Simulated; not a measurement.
**SiF2+ (doublet): one geometry, many settings**

What do other methods and options give for SiF2+ (doublet) at this geometry, and how long do they take?

Method: the settings change from run to run; program: unnamed code, Gaussian basis.

37 further runs of the same task are left out: 9 for a known fault of the program, 11 that didn't finish, 17 set aside as unsound or not needed. Runs told in other sessions of the task aren't counted.

## Step 1: The system

The geometry is a PBE0/def2-TZVP stationary point (not a proven minimum) of the parent state, kept for this charge and spin.

3 atoms, charge 1, spin multiplicity 2.

Atoms are counted from 1 here; the program's logs count them from 0.

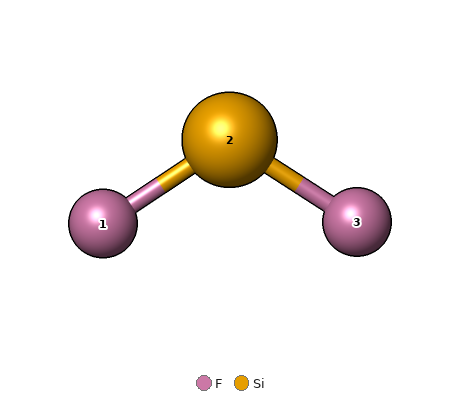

The structure; fluorine pink, silicon amber; atoms are numbered from 1 in the order of the file.

## Step 2: NEVPT2(13,8)/cc-pVDZ

in.yaml

```yaml
crystal:
  periodic: [false, false, false]
  atoms:
    - {symbol: F, position_ang: [0.000000, -0.371280, 1.337507]}
    - {symbol: Si, position_ang: [0.000000, 0.502304, 0.000000]}
    - {symbol: F, position_ang: [0.000000, -0.371280, -1.337507]}
basis:
  gaussian: {orbitals: cc-pVDZ}
total_charge: 1
magnetization: {spin_polarized: false, initial_magnetization: 1}
correlation: {method: sc_nevpt2, electrons: valence, active_space: {window: {electrons: 13, orbitals: 8}}}
scf: {lower_state_search: off}
```

Command:

```
> dft run in.yaml --threads 1 --pin off --events-out ev --progress --plain --max-ram 2393MiB
```

What it wrote:

```text
Functional definition: HF
  name "HF"
  cite "Fock, Z. Phys. 61, 126 (1930) doi:10.1007/BF01340294"
  parent pbe
  exchange = exact_x
  correlation = 0
these checks for a lower state are left out or cut short: stability, starts, cluster_reference, orbital_swaps, neighbouring_geometries, increment
443 factors; integrals over basis functions are off by at most 5.3e-4 eV
mean field evaluation 1: about -13258.1488 eV, gradient 6.5e1 eV
mean field evaluation 2: about -13258.2064 eV, gradient 6.4e1 eV
mean field evaluation 4: about -13266.0543 eV, gradient 2.7e0 eV
mean field evaluation 8: about -13266.1871 eV, gradient 2.4e-1 eV
mean field evaluation 16: about -13266.1875 eV, gradient 1.5e-6 eV
mean field -13266.18745287 eV, -487.5233967481 hartree, gradient 1.5e-6 eV, S^2 0.750000; 0 other end points of the search recorded, 0 dependent functions left out
reference -13266.18745287 eV, -487.5233967481 hartree; 16, 15 occupied and 30, 31 virtual orbitals, 443 factors
state -13266.78187155 eV, -487.5452412319 hartree
state -13266.78187155 eV, -487.5452412319 hartree; corrected -13277.37810263 eV, -487.9346455416 hartree
Total energy: -13277.37810263 eV, -487.9346455416 hartree
Checks for a lower state left out: stability, starts, cluster_reference, orbital_swaps, neighbouring_geometries, increment
```

Run time: 2.4 s. Hardware: 1 thread of Arm Neoverse V1, shared host.

From the report: 154 determinants; active occupations 2.00, 2.00, 2.00, 2.00, 2.00, 1.98, 1.00, 0.02.

## Step 3: CCSDT on ROHF/STO-3G

in.yaml

```yaml
crystal:
  periodic: [false, false, false]
  atoms:
    - {symbol: F, position_ang: [0.000000, -0.371280, 1.337507]}
    - {symbol: Si, position_ang: [0.000000, 0.502304, 0.000000]}
    - {symbol: F, position_ang: [0.000000, -0.371280, -1.337507]}
basis:
  gaussian: {orbitals: STO-3G}
total_charge: 1
magnetization: {spin_polarized: false, initial_magnetization: 1}
correlation: {method: ccsdt, electrons: outside_noble_gas}
```

Same command.

What it wrote:

```text
Functional definition: HF
  name "HF"
  cite "Fock, Z. Phys. 61, 126 (1930) doi:10.1007/BF01340294"
  parent pbe
  exchange = exact_x
  correlation = 0
327 factors; integrals over basis functions are off by at most 4.7e-8 eV
mean field evaluation 1: about -13094.1938 eV, gradient 3.3e1 eV
mean field evaluation 2: about -13094.2355 eV, gradient 3.3e1 eV
mean field evaluation 4: about -13100.5483 eV, gradient 2.4e0 eV
mean field evaluation 8: about -13100.6794 eV, gradient 5.3e-4 eV
mean field evaluation 16: about -13100.4900 eV, gradient 2.4e0 eV
mean field evaluation 32: about -13096.6508 eV, gradient 3.6e-3 eV
mean field evaluation 64: about -13094.7497 eV, gradient 6.2e-1 eV
mean field -13100.67573346 eV, -481.4409532478 hartree, gradient 2.0e-6 eV, S^2 0.750000; 0 other end points of the search recorded, 0 dependent functions left out
mean field evaluation 96: about -13100.8213 eV, gradient 2.0e-4 eV
7 core orbitals not correlated: weight in the atoms' cores, before any rotation towards them, 1.000 or more for the frozen orbitals, at most 0.000 for the correlated occupied ones
reference -13100.67573346 eV, -481.4409532478 hartree; 9, 8 occupied and 3, 4 virtual orbitals, 327 factors
second order -2.34055071 eV of doubles, -0.05551964 eV of singles
cycle   1  -2.36291027 eV  change    3.5e-2 eV  update   1.6e-1
cycle   2  -2.85713917 eV  change   -4.9e-1 eV  update   1.1e-1
cycle   3  -3.18322826 eV  change   -3.3e-1 eV  update   4.8e-2
cycle   4  -3.23351344 eV  change   -5.0e-2 eV  update   1.9e-2
cycle   5  -3.24055924 eV  change   -7.0e-3 eV  update   1.2e-2
cycle   6  -3.24080687 eV  change   -2.5e-4 eV  update   5.5e-3
cycle   7  -3.24773519 eV  change   -6.9e-3 eV  update   3.5e-3
cycle   8  -3.24543239 eV  change    2.3e-3 eV  update   1.9e-3
cycle   9  -3.24295101 eV  change    2.5e-3 eV  update   9.6e-4
cycle  10  -3.24483632 eV  change   -1.9e-3 eV  update   4.7e-4
cycle  11  -3.24497552 eV  change   -1.4e-4 eV  update   2.1e-4
cycle  12  -3.24495243 eV  change    2.3e-5 eV  update   9.8e-5
cycle  13  -3.24483778 eV  change    1.1e-4 eV  update   5.9e-5
cycle  14  -3.24475202 eV  change    8.6e-5 eV  update   3.7e-5
cycle  15  -3.24474471 eV  change    7.3e-6 eV  update   1.6e-5
cycle  16  -3.24476107 eV  change   -1.6e-5 eV  update   1.0e-5
cycle  17  -3.24476301 eV  change   -1.9e-6 eV  update   4.1e-6
cycle  18  -3.24476418 eV  change   -1.2e-6 eV  update   1.9e-6
Total energy: -13103.92049764 eV, -481.5601961321 hartree
```

It took 1.2 s on 1 thread of Arm Neoverse V1, shared host.

From the report: correlation -3.2448 eV; T1 0.038; largest double amplitude 0.08.

## Step 4: CCSD/cc-pVDZ

Edit in.yaml of step 3 so:

```diff
@@ -7,5 +7,8 @@
 basis:
-  gaussian: {orbitals: STO-3G}
+  gaussian: {orbitals: cc-pVDZ, fitting: {mean_field: def2-universal-jkfit}}
 total_charge: 1
 magnetization: {spin_polarized: false, initial_magnetization: 1}
-correlation: {method: ccsdt, electrons: outside_noble_gas}
+hamiltonian: {xc: {name: B3LYP}}
+correlation: {method: ccsd, electrons: outside_noble_gas}
+scf: {lower_state_search: light}
+output: {forces: true}
```

Launched as before.

What it wrote:

```text
Functional definition: B3LYP
  name "B3LYP"
  cite "Stephens, Devlin, Chabalowski & Frisch, J. Phys. Chem. 98, 11623 (1994) doi:10.1021/j100096a001"
  cite "Becke, Phys. Rev. A 38, 3098 (1988) doi:10.1103/PhysRevA.38.3098"
  cite "Lee, Yang & Parr, Phys. Rev. B 37, 785 (1988) doi:10.1103/PhysRevB.37.785"
  cite "Vosko, Wilk & Nusair, Can. J. Phys. 58, 1200 (1980) doi:10.1139/p80-159"
  parameter a0 = 0.2
  parameter ax = 0.72
  parameter ac = 0.81
  exchange = (1 - a0 - ax)*slater_x + ax*b88_x + a0*exact_x
  correlation = (1 - ac)*vwn_rpa_c + ac*lyp_c
282 factors; integrals over basis functions are off by at most 1.9e-1 eV
mean field evaluation 1: about -13287.7754 eV, gradient 9.4e1 eV
mean field evaluation 2: about -13287.7752 eV, gradient 9.4e1 eV
mean field evaluation 4: about -13302.6028 eV, gradient 9.9e0 eV
mean field evaluation 8: about -13303.0243 eV, gradient 9.6e-2 eV
mean field evaluation 16: about -13303.0243 eV, gradient 3.1e-6 eV
mean field evaluation 32: about -13243.6442 eV, gradient 3.6e1 eV
mean field -13303.02430852 eV, -488.8771262242 hartree, gradient 3.1e-6 eV, S^2 0.750000; 0 other end points of the search recorded, 0 dependent functions left out
7 core orbitals not correlated: weight in the atoms' cores, before any rotation towards them, 1.000 or more for the frozen orbitals, at most 0.000 for the correlated occupied ones
reference -13265.46428529 eV, -487.4968208297 hartree; 9, 8 occupied and 30, 31 virtual orbitals, 282 factors
second order -12.85233860 eV of doubles, -0.55212567 eV of singles
cycle   1  -12.11511007 eV  change     1.3e0 eV  update   1.4e-1
cycle   2  -12.62799982 eV  change   -5.1e-1 eV  update   7.0e-2
cycle   3  -12.70731837 eV  change   -7.9e-2 eV  update   9.6e-3
cycle   4  -12.71190290 eV  change   -4.6e-3 eV  update   2.9e-3
cycle   5  -12.70973706 eV  change    2.2e-3 eV  update   1.0e-3
cycle   6  -12.70933431 eV  change    4.0e-4 eV  update   4.3e-4
cycle   7  -12.70921524 eV  change    1.2e-4 eV  update   1.6e-4
cycle   8  -12.70921174 eV  change    3.5e-6 eV  update   6.4e-5
cycle   9  -12.70925121 eV  change   -3.9e-5 eV  update   2.6e-5
cycle  10  -12.70925633 eV  change   -5.1e-6 eV  update   1.3e-5
cycle  11  -12.70925300 eV  change    3.3e-6 eV  update   5.6e-6
cycle  12  -12.70925926 eV  change   -6.3e-6 eV  update   2.4e-6
the calculation of the forces begins
Total energy: -13278.17354455 eV, -487.9638774928 hartree
Atom 0 at     0.000000    -0.371280     1.337507 Å, force     0.000000     0.395887    -0.064381 eV/Å
Atom 1 at     0.000000     0.502304     0.000000 Å, force    -0.000000    -0.791773    -0.000000 eV/Å
Atom 2 at     0.000000    -0.371280    -1.337507 Å, force    -0.000000     0.395887     0.064381 eV/Å
Dipole moment:    -0.000000     0.772419     0.000000 e Å
```

Wall time 6 s (1 thread of Arm Neoverse V1, shared host).

From the report: correlation -12.7093 eV; T1 0.016; largest double amplitude 0.02. The orbitals are Kohn-Sham ones, so correlation energy and T1 don't compare with those on Hartree-Fock orbitals.

## Step 5: MP2 on ROHF/cc-pVDZ

in.yaml

```yaml
crystal:
  periodic: [false, false, false]
  atoms:
    - {symbol: F, position_ang: [0.000000, -0.371280, 1.337507]}
    - {symbol: Si, position_ang: [0.000000, 0.502304, 0.000000]}
    - {symbol: F, position_ang: [0.000000, -0.371280, -1.337507]}
basis:
  gaussian: {orbitals: cc-pVDZ}
total_charge: 1
magnetization: {spin_polarized: false, initial_magnetization: 1}
hamiltonian: {pseudopotentials: {relativity: none}}
correlation: {method: mp2, electrons: outside_noble_gas}
scf: {lower_state_search: full}
```

Same command.

What it wrote:

```text
Functional definition: HF
  name "HF"
  cite "Fock, Z. Phys. 61, 126 (1930) doi:10.1007/BF01340294"
  parent pbe
  exchange = exact_x
  correlation = 0
443 factors; integrals over basis functions are off by at most 5.3e-4 eV
mean field evaluation 1: about -13258.1488 eV, gradient 6.5e1 eV
mean field evaluation 2: about -13258.2064 eV, gradient 6.4e1 eV
mean field evaluation 4: about -13266.0543 eV, gradient 2.7e0 eV
mean field evaluation 8: about -13266.1871 eV, gradient 2.4e-1 eV
mean field evaluation 16: about -13215.0109 eV, gradient 1.4e2 eV
mean field evaluation 32: about -13215.0109 eV, gradient 1.4e2 eV
mean field evaluation 64: about -13266.1875 eV, gradient 7.6e-7 eV
mean field evaluation 96: about -13266.0908 eV, gradient 1.7e0 eV
mean field -13266.18745287 eV, -487.5233967481 hartree, gradient 1.5e-6 eV, S^2 0.750000; 6 other end points of the search recorded, 0 dependent functions left out
mean field evaluation 128: about -13266.1909 eV, gradient 6.7e-1 eV
7 core orbitals not correlated: weight in the atoms' cores, before any rotation towards them, 1.000 or more for the frozen orbitals, at most 0.000 for the correlated occupied ones
reference -13266.18745287 eV, -487.5233967481 hartree; 9, 8 occupied and 30, 31 virtual orbitals, 443 factors
second order -12.01406680 eV of doubles, -0.02301234 eV of singles
Total energy: -13278.22453202 eV, -487.9657512477 hartree
```

It took 1.1 s on 1 thread of Arm Neoverse V1, shared host.

## Step 6: MP2 on UHF/cc-pVDZ

in.yaml

```yaml
crystal:
  periodic: [false, false, false]
  atoms:
    - {symbol: F, position_ang: [0.000000, -0.371280, 1.337507]}
    - {symbol: Si, position_ang: [0.000000, 0.502304, 0.000000]}
    - {symbol: F, position_ang: [0.000000, -0.371280, -1.337507]}
basis:
  gaussian: {orbitals: cc-pVDZ}
total_charge: 1
magnetization: {spin_polarized: true, initial_magnetization: 1}
correlation: {method: mp2, electrons: valence}
accuracy: high
output: {forces: true}
```

Launched as before.

What it wrote:

```text
Functional definition: HF
  name "HF"
  cite "Fock, Z. Phys. 61, 126 (1930) doi:10.1007/BF01340294"
  parent pbe
  exchange = exact_x
  correlation = 0
893 factors; integrals over basis functions are off by at most 3.1e-9 eV
mean field evaluation 1: about -13258.1649 eV, gradient 4.7e1 eV
mean field evaluation 2: about -13258.2163 eV, gradient 4.7e1 eV
mean field evaluation 4: about -13266.1133 eV, gradient 2.3e0 eV
mean field evaluation 8: about -13266.2334 eV, gradient 2.5e-1 eV
mean field evaluation 16: about -13266.2346 eV, gradient 1.0e-6 eV
mean field -13266.23460322 eV, -487.5251294914 hartree, gradient 3.5e-8 eV, S^2 0.755694; 1 other end points of the search recorded, 0 dependent functions left out
7 core orbitals not correlated: weight in the atoms' cores, before any rotation towards them, 1.000 or more for the frozen orbitals, at most 0.000 for the correlated occupied ones
reference -13266.23460322 eV, -487.5251294914 hartree; 9, 8 occupied and 30, 31 virtual orbitals, 893 factors
second order -11.99702822 eV of doubles, -0.00000000 eV of singles
the calculation of the forces begins
Total energy: -13278.23163144 eV, -487.9660121467 hartree
Atom 0 at     0.000000    -0.371280     1.337507 Å, force    -0.000000     0.338731     0.052696 eV/Å
Atom 1 at     0.000000     0.502304     0.000000 Å, force     0.000000    -0.677462    -0.000000 eV/Å
Atom 2 at     0.000000    -0.371280    -1.337507 Å, force    -0.000000     0.338731    -0.052696 eV/Å
Dipole moment:     0.000000     0.754396     0.000000 e Å
```

Run time: 2.4 s. Hardware: 1 thread of Arm Neoverse V1, shared host.

From the report: ⟨S²⟩ of the determinant 0.756 (pure doublet: 0.75).

(Continued in part 2 of 2.)
